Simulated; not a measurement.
Field-gradient calculation of CrAgS$_{2}$

System: CrAgS$_{2}$ (8 atoms in the cell).
Method: DFT PBE, scalar-relativistic, plane waves, PAW, spin-polarised.

The structure derives from an entry of the Crystallography Open Database. Figures and captions count atoms from 1; the log counts them from 0 in places.

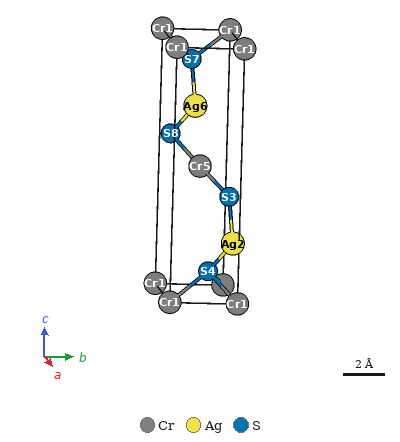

The structure as given in the input (ball-and-stick view of the reduced cell, seen slightly off an axis; atoms are numbered from 1 in the order of the input). Near neighbours in the crystal (not all of them lie inside the picture): Cr has 6 S at 2.39 to 2.44 Å; Ag has 4 S at 2.43 to 2.72 Å; S has 1 Ag at 2.43 Å and 3 Cr at 2.39 Å; S has 3 Ag at 2.72 Å and 3 Cr at 2.44 Å.

The input:
```yaml
crystal:
  lattice:
    - [1.7694569429, -1.0215964423, 13.5892143048]
    - [0.0, 2.0431928846, 13.5892143048]
    - [-1.7694569429, -1.0215964423, 13.5892143048]
  atoms:
    - { symbol: Cr, position: [0.0003628461, 0.0003628461, 0.0003628461], spin: 2.92 }
    - { symbol: Ag, position: [0.0771321347, 0.0771321347, 0.0771321347] }
    - { symbol: S, position: [0.1366965671, 0.1366965671, 0.1366965671] }
    - { symbol: S, position: [0.3665084522, 0.3665084522, 0.3665084522] }
    - { symbol: Cr, position: [0.5003628459, 0.5003628459, 0.5003628459], spin: -2.92 }
    - { symbol: Ag, position: [0.5771321347, 0.5771321347, 0.5771321347] }
    - { symbol: S, position: [0.6366965672, 0.6366965672, 0.6366965672] }
    - { symbol: S, position: [0.8665084521, 0.8665084521, 0.8665084521] }
basis:
  ecutwfc: 420
  ecutrho_ratio: 4
kpoints:
  mp_grid: { grid: [8, 8, 8] }
hamiltonian:
  xc: pbe
scf:
  occupations: { method: gaussian, width: 0.05 }
  lower_state_search: "off"
output:
  forces: true
  stress: true
  eigenvalues: true
  populations: true
  efg:
    contact_densities: true
    quadrupole_moments_barn: { S: -0.0694, Cr: -0.15 }
magnetization:
  spin_polarized: true
checkpoint:
  read: start.run
  write: ck
  compress: false
  write_wavefunctions: false
  write_every: 100000
```

Run on 4 threads of Intel Xeon @ 2.50GHz (Skylake/Cascade Lake), 64 GiB of memory available, shared host.

Command:
```bash
dft run input.yaml --threads 4 --pin off --max-ram 10240MiB --backend cpu --events-out ev --progress --plain --runs-dir out
```

What the program printed:
```
basis.fft_grid_basis auto: the FFT boxes are laid along the combinations [[1, 0, -1], [0, 1, -1], [0, 0, 1]] of the cell's own vectors, 3.539, 3.539 and 13.742 Å long. The dense box has 24×24×96 points. Along the cell's own vectors, as sized, it would have 96×96×96, 16.00 times as many. Of the 6 symmetry operations that the crystal satisfies within crystal.symmetry.tolerance (time reversal apart; of a slab, those that keep its plane) the dense box along the cell's own vectors carries 6, and the one as laid loses 4 of those. basis.fft_grid_basis: typed keeps the cell's own vectors: state it where this run's energies or levels are differenced outside the engine with another run's, or held beside a run that keeps those vectors.
Ag: output.efg is read without spin–orbit coupling, which moves field gradients at and beside such atoms by some per cent and up to a factor of two; PAW files take it under magnetization.noncollinear and magnetization.spin_orbit
Engine: dft, x86_64-unknown-linux-gnu
Pseudopotentials: kind: paw
Pseudopotential: Cr, paw, valence charge 14, recommended cutoff 420 eV (normal), Cr.paw
Pseudopotential: Ag, paw, valence charge 19, recommended cutoff 420 eV (normal), Ag.paw
Pseudopotential: S, paw, valence charge 6, recommended cutoff 420 eV (normal), S.paw
Functional definition: PBE
  parameter kappa = 0.804
  parameter beta = 0.06672455060314922
  exchange = pbe_x(kappa = kappa, mu = beta*pi^2/3)
  correlation = pbe_c(beta = beta)
Crystal: 8 atoms, lattice volume = 147.389 Å³
Basis set: ecut = 420 eV, 2859 PW (Γ), FFT grids on a1−a3, a2−a3, a3, exchange–correlation on 48×48×192 points (8 copies of the dense FFT grid, shifted against one another)
Bands: 58, of which v1, the nominal top of the filled ones, is band 45 counted from 1 (44 counted from 0)
Symmetry: 6 space group operations
Space group: R3m (ITA 160), of the structure as read, at distance tolerance 5.3e-5 Å
Magnetic group: BNS 160.68 (UNI 1298), of the structure as read, at distance tolerance 5.3e-5 Å
k-points: 65 of 512 (time reversal used)
Non-local potential: Cr, projectors of the file, l = 0: 3, l = 1: 2, l = 2: 3, l = 3: 1
Non-local potential: Ag, projectors of the file, l = 0: 3, l = 1: 2, l = 2: 2, l = 3: 1
Non-local potential: S, projectors of the file, l = 0: 2, l = 1: 2, l = 2: 2
PAW form: soft (Blöchl's): semilocal exchange-correlation on the pseudo side does not see the compensation charge
PAW one-centre angular grid: Cr, 590 points (default); XC on 64 Gauss nodes
PAW one-centre angular grid: Ag, 590 points (default); XC on 64 Gauss nodes
PAW one-centre angular grid: S, 110 points (default); XC on 64 Gauss nodes
Initial density: read from a saved state, or passed on in memory by an earlier SCF of this step, an earlier step, the calling program or the single point that the run made first
Starting moments: Σ|m| = 5.84 μB on 2 of 8 sites; this step starts from the density that it was given
Initial wavefunctions: pseudopotential atomic-orbital guess
Functional: x = pbe(κ = 0.804, μ = 0.2195149727645171), c = pbe(β = 0.06672455060314922)
the translation (0.5, 0.5, 0.5) carries every atom to within crystal.symmetry.tolerance of an atom of its element with the starting moment reversed, but both spin channels are solved: the run starts from a saved state that isn't shown to keep it, or this solve from the single point that its walk made first
iter 1 solved again at ethr=1.54e-7 eV; its pass at ethr=3.10e-3 eV (dr2=1.39e-4 eV) is discarded
SCF iter   1: F=—  HF=-25548.726418 eV  |F-HF|=—  |Δ(HF+E_count)|=         —  Δρ=2.06e-7 (↑2.06e-7 ↓2.03e-7)  dr2=1.87e-10  dr2_m=7.19e-12  M=0.000 μB ∫|m|=6.497 μB  β_m=0.30  ethr=1.54e-7  ⟨swp⟩=3.0  Hψ=46614  notcnv=0
eigensolver tolerance schedule: the retry pair's looser diagonalisation over-reported the residual by 745209.89 of it (diagonalisation noise at an unbounded share of the residual, at the tolerance the schedule requests for it); recorded, not acted on — ethr = c·dr2/N_el stays at c = 1.0e-1
preconditioner: auto → Resta (q_TF=auto, 2.513 Å⁻¹)  ε∞=9.2  [insulator: Δε(μ)=1.058 eV  Ē_g=8.126 eV  σ=0.050 eV  W_gap=1.00  n_scr=46 (ndim 8)  ℏωp=23.3 eV  f_vac=0.016  D(μ)=0.00/eV (n_scr^D=0)  ε∞_Penn≈9.2]
spin=Collinear: Resta preconditioning applied to the charge; magnetization (m = ρ↑ − ρ↓) channel mixes plain (no charge-response kernel on spin).
SCF iter   2: F=—  HF=-25548.726417 eV  |F-HF|=—  |Δ(HF+E_count)|=   9.78e-7  Δρ=1.43e-7 (↑1.40e-7 ↓1.43e-7)  dr2=9.89e-11  dr2_m=3.51e-12  M=0.000 μB ∫|m|=6.497 μB  β_m=0.24  ethr=1.00e-12  ⟨swp⟩=7.4  Hψ=28271  notcnv=0
SCF iter   3: F=-25548.726417 eV  HF=-25548.726417 eV  |F-HF|=1.46e-11  |Δ(HF+E_count)|=  7.28e-12  Δρ=8.20e-8 (↑8.11e-8 ↓8.20e-8)  dr2=2.85e-11  dr2_m=1.09e-12  M=0.000 μB ∫|m|=6.497 μB  ethr=1.00e-12  ⟨swp⟩=1.0  Hψ=15600  notcnv=0
SCF 1 converged in 3 iterations: F = -25548.726417 eV  dr2 = 2.85e-11
  greatest PAW one-centre occupation: 1.000 electrons in one spin orbital (limit 2), on the Ag atom at site 1 (counted from 0), in its partial waves of l = 0
SCF converged after 3 iterations
Magnetization: 0.0000 μB (45.0000 up, 45.0000 down)
Absolute magnetization: 6.4979 μB (∫|ρ↑−ρ↓|, with the PAW one-centre terms)
Spin contamination: 3.0993 ħ² per cell (⟨S²⟩ above its minimum at these occupations)
Per-site moments (μB) at R_I (Å): [(2.657128833638399, 0.9851604934517748), (0.006116736642860235, 1.001674373073874), (0.06435528130637153, 0.9851604925810383), (-0.029502253542895585, 1.007380600030671), (-2.6571288259269408, 0.9851604925810383), (-0.0061167367345253505, 1.0016743747555388), (-0.06435528189558483, 0.9851604934517748), (0.029502253282339474, 1.007380600951804)]
Free energy (F): -25548.726417 eV
Harris-Foulkes:  -25548.726417 eV  (|F-HF|=1.46e-11)
Internal energy: -25548.726417 eV  (E = F + TS)
E sigma→0 (E₀):  -25548.726417 eV
Fermi energy:    10.320432 eV
--- Per-component energies (eV) ---
  E_band       = -1180.266464
  E_kinetic    = 2165.984468
  E_local      = -10195.571850  (includes V_loc(G=0)·N_el)
  E_nonlocal   = 440.228013
  E_hartree    = 4455.511770
  E_xc         = -1034.196306
  E_vxc        = -1171.290796  (∫ρ·V_xc dr)
  E_paw        = -12602.383129  (= ΣΔE_a)
  E_vpaw       = -1330.641471  (= ΣTr[D̂ρ^β])
  E_aug_tail   = 0.001377  (compensation charges beyond the density's cutoff)
  E_ewald      = -8778.300761
  E_smearing   = -0.000000  (= −TS)
  E_closure    = 0.000000  (closes the sum)
  Σ components = -25548.726417   (vs F -25548.726417, Δ=0.00e0)
--- Forces (eV/Å), atoms counted from 1 ---
  atom   1  Cr    -0.00000000     0.00000000     0.00160783
  atom   2  Ag    -0.00000000     0.00000000    -0.00030450
  atom   3  S     -0.00000000     0.00000000    -0.00217020
  atom   4  S      0.00000000    -0.00000000     0.00086780
  atom   5  Cr    -0.00000000     0.00000000     0.00160788
  atom   6  Ag    -0.00000000     0.00000000    -0.00030446
  atom   7  S     -0.00000000     0.00000000    -0.00217012
  atom   8  S      0.00000000    -0.00000000     0.00086780
  max |Σ_I F_I| component: 2.03e-6 eV/Å
--- Stress (GPa, compression-positive) ---
        0.003787       0.000000       0.000000
        0.000000       0.003787      -0.000000
        0.000000      -0.000000       0.013039
  P = ⅓ Tr σ = 0.0069 GPa (0.069 kbar)
--- PAW observables at the nuclei: V_zz in 10²¹ V/m², potentials from the cell's mean, atoms counted from 1 ---
  atom   1  Cr V_zz =    +1.305340   η = 0.0000   by run symmetry: allowed   C_q = -4.7344 MHz
            electrostatic potential = -2858.478379 V   contact ρ = 76319.983863 e/Å³   contact ρ_s (e/Å³): all electrons -0.745039, valence +4.493231
  atom   2  Ag V_zz =    -9.288229   η = 0.0000   by run symmetry: allowed
            electrostatic potential = -7475.974582 V   contact ρ = 948381.132638 e/Å³   contact ρ_s (e/Å³): all electrons -1.299267, valence -1.260752
  atom   3  S  V_zz =    +3.159496   η = 0.0000   by run symmetry: allowed   C_q = -5.3019 MHz
            electrostatic potential = -1635.795062 V   contact ρ = 19766.432194 e/Å³   contact ρ_s (e/Å³): all electrons +0.413720, valence +0.425616
  atom   4  S  V_zz =    +1.627624   η = 0.0000   by run symmetry: allowed   C_q = -2.7313 MHz
            electrostatic potential = -1635.661807 V   contact ρ = 19767.209936 e/Å³   contact ρ_s (e/Å³): all electrons +0.032289, valence +0.024259
  atom   5  Cr V_zz =    +1.305341   η = 0.0000   by run symmetry: allowed   C_q = -4.7344 MHz
            electrostatic potential = -2858.478379 V   contact ρ = 76319.983863 e/Å³   contact ρ_s (e/Å³): all electrons +0.745039, valence -4.493231
  atom   6  Ag V_zz =    -9.288229   η = 0.0000   by run symmetry: allowed
            electrostatic potential = -7475.974582 V   contact ρ = 948381.132643 e/Å³   contact ρ_s (e/Å³): all electrons +1.299266, valence +1.260752
  atom   7  S  V_zz =    +3.159496   η = 0.0000   by run symmetry: allowed   C_q = -5.3019 MHz
            electrostatic potential = -1635.795061 V   contact ρ = 19766.432194 e/Å³   contact ρ_s (e/Å³): all electrons -0.413720, valence -0.425616
  atom   8  S  V_zz =    +1.627624   η = 0.0000   by run symmetry: allowed   C_q = -2.7313 MHz
            electrostatic potential = -1635.661808 V   contact ρ = 19767.209936 e/Å³   contact ρ_s (e/Å³): all electrons -0.032289, valence -0.024259
--- Band table (eV; the first three rows and the last of 130) ---
  k-point 0 ↑: bands = ["-81.2100", "-81.2014", "-62.6902", "-59.7578", "-44.7604", "-44.7450", "-44.6885", "-44.6885", "-44.6838", "-44.6838", "-34.0557", "-34.0305", "-34.0305", "-31.1914", "-31.1342", "-31.1342", "-4.0976", "-3.9720", "-2.8257", "-2.6168", "3.8555", "4.4258", "5.4560", "5.8117", "5.8117", "5.9765", "5.9765", "6.1762", "6.3268", "6.3268", "6.3600", "6.3600", "6.4182", "6.7080", "6.7080", "7.3798", "7.3798", "8.6637", "8.6637", "8.7292", "9.2359", "9.3532", "9.3532", "9.7020", "9.7020", "11.3500", "11.3500", "11.4980", "12.3246", "12.3437", "12.3437", "13.4710", "13.4710", "13.6744", "14.9966", "15.6504", "16.2444", "17.8659"]
  k-point 1 ↑: bands = ["-81.2099", "-81.2014", "-62.6899", "-59.7575", "-44.7603", "-44.7449", "-44.6898", "-44.6888", "-44.6851", "-44.6842", "-34.0552", "-34.0341", "-34.0314", "-31.1907", "-31.1385", "-31.1352", "-3.9427", "-3.8239", "-2.7592", "-2.5688", "4.0264", "4.5008", "5.4677", "5.5155", "5.8144", "5.8426", "5.9855", "6.1052", "6.2075", "6.2846", "6.3623", "6.3822", "6.4828", "6.5923", "6.7742", "7.4308", "7.5441", "8.1702", "8.3792", "8.6057", "8.9803", "9.1471", "9.2254", "9.5311", "9.7442", "11.3930", "11.5662", "11.7003", "11.8633", "12.2135", "12.6209", "12.9217", "13.3035", "13.9875", "15.8145", "16.3632", "16.9452", "17.5898"]
  k-point 2 ↑: bands = ["-81.2098", "-81.2012", "-62.6894", "-59.7568", "-44.7599", "-44.7445", "-44.6930", "-44.6897", "-44.6883", "-44.6850", "-34.0539", "-34.0427", "-34.0335", "-31.1890", "-31.1490", "-31.1377", "-3.5231", "-3.4246", "-2.6004", "-2.4581", "4.4008", "4.5558", "5.0375", "5.2093", "5.5532", "5.7802", "5.8843", "5.9304", "6.0357", "6.1135", "6.4696", "6.4889", "6.5380", "6.6309", "6.9204", "7.1491", "7.3835", "7.5508", "7.9989", "8.2588", "8.6793", "8.8726", "9.2438", "9.5598", "9.6931", "10.9709", "11.3046", "12.0421", "12.0816", "12.1918", "12.3052", "13.1178", "13.3802", "14.1239", "16.1150", "16.4724", "16.6312", "17.0053"]
  k-point 64 ↓: bands = ["-81.2100", "-81.2014", "-62.6902", "-59.7578", "-44.7604", "-44.7450", "-44.6885", "-44.6885", "-44.6838", "-44.6838", "-34.0557", "-34.0305", "-34.0305", "-31.1914", "-31.1342", "-31.1342", "-4.0629", "-4.0146", "-2.7353", "-2.7009", "4.0172", "4.2525", "5.5670", "5.6162", "5.8334", "5.8334", "5.9437", "5.9437", "6.3286", "6.3286", "6.3519", "6.3519", "6.7529", "6.7529", "7.3407", "7.3407", "7.5088", "7.7728", "8.6610", "8.6610", "9.4509", "9.5157", "9.5157", "9.5474", "9.5474", "11.3493", "11.3493", "11.8055", "12.3553", "12.3553", "12.6826", "12.8553", "13.4671", "13.4671", "15.2623", "15.5669", "16.7927", "17.1936"]
--- Löwdin populations: 8 sites ---
  site symbol       q [e]    m [muB]
     0     Cr     13.3186     3.0223
     1     Ag     18.4765    -0.0056
     2      S      6.4146     0.0995
     3      S      6.5472    -0.0322
     4     Cr     13.3186    -3.0223
     5     Ag     18.4765     0.0056
     6      S      6.4146    -0.0995
     7      S      6.5472     0.0322
  spilling = 0.005403 (of n_electrons = 90.000000)
```

File populations.tsv:
```
# site	symbol	l	j	q_up	q_dn
# orbitals = lowdin
# n_electrons = 90.000000
# spilling = 0.005403
0	Cr	0_3S	-	0.996863	0.997119
0	Cr	0_4S	-	0.283275	0.234540
0	Cr	1_3P	-	2.997933	2.998088
0	Cr	2_3D	-	3.892403	0.918427
1	Ag	0_4S	-	0.997499	0.997392
1	Ag	0_5S	-	0.305186	0.317531
1	Ag	1_4P	-	2.998871	2.998858
1	Ag	2_4D	-	4.933912	4.927253
2	S	0_3S	-	0.870412	0.869209
2	S	1_3P	-	2.386618	2.288311
3	S	0_3S	-	0.886491	0.881894
3	S	1_3P	-	2.371023	2.407773
4	Cr	0_3S	-	0.997119	0.996863
4	Cr	0_4S	-	0.234540	0.283275
4	Cr	1_3P	-	2.998088	2.997933
4	Cr	2_3D	-	0.918427	3.892403
5	Ag	0_4S	-	0.997392	0.997499
5	Ag	0_5S	-	0.317531	0.305186
5	Ag	1_4P	-	2.998858	2.998871
5	Ag	2_4D	-	4.927253	4.933912
6	S	0_3S	-	0.869209	0.870412
6	S	1_3P	-	2.288311	2.386618
7	S	0_3S	-	0.881894	0.886491
7	S	1_3P	-	2.407773	2.371023
```

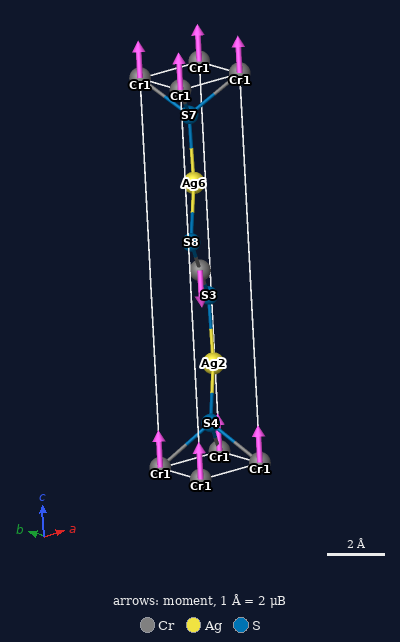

Magnetic moments of the sites as pink arrows (ball-and-stick view of the reduced cell, seen slightly off an axis; atoms are numbered from 1 in the order of the input); small moments hardly show. The run is collinear, so the axis drawn is arbitrary. Site moments: Cr1 (2.66 μB); Cr5 (−2.66 μB); S7 (−0.06 μB); S3 (0.06 μB). They are counted near the atoms and needn't add up to the moment of the cell.

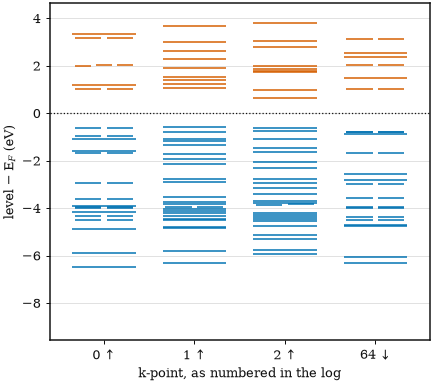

Kohn–Sham levels near the Fermi level (dotted) at the few k-points that the log prints; levels within 0.02 eV of each other stand side by side. Among these points the highest filled and lowest empty levels are 1.23 eV apart; the gap on the full mesh, 1.06 eV, has an edge at a point that isn't printed.

Results in brief:

- outcome: converged
- space group (tolerance 0.01 Å): R3m (160)
- electrons treated: 90
- free energy: −25548.7264 eV
- Fermi energy: 10.320 eV
- gap on the k-point mesh: 1.06 eV
- net moment of the cell: 0.00 μB
- integrated absolute moment: 6.50 μB
- pressure: 0.01 GPa
- field gradient V_zz (10²¹ V/m²): Cr 1.31, Ag −9.29, S 3.16, S 1.63, Cr 1.31, Ag −9.29, S 3.16, S 1.63
- largest force (length of the vector): 0.002 eV/Å
- wall time: 39 s (CPU time 2.3 min)
- peak memory: 1.1 GiB

The program warns: the field gradients leave out spin–orbit coupling; the state was not tested for a lower one. Semilocal DFT without U tends to delocalise the d electrons of such compounds and to underestimate the gap.
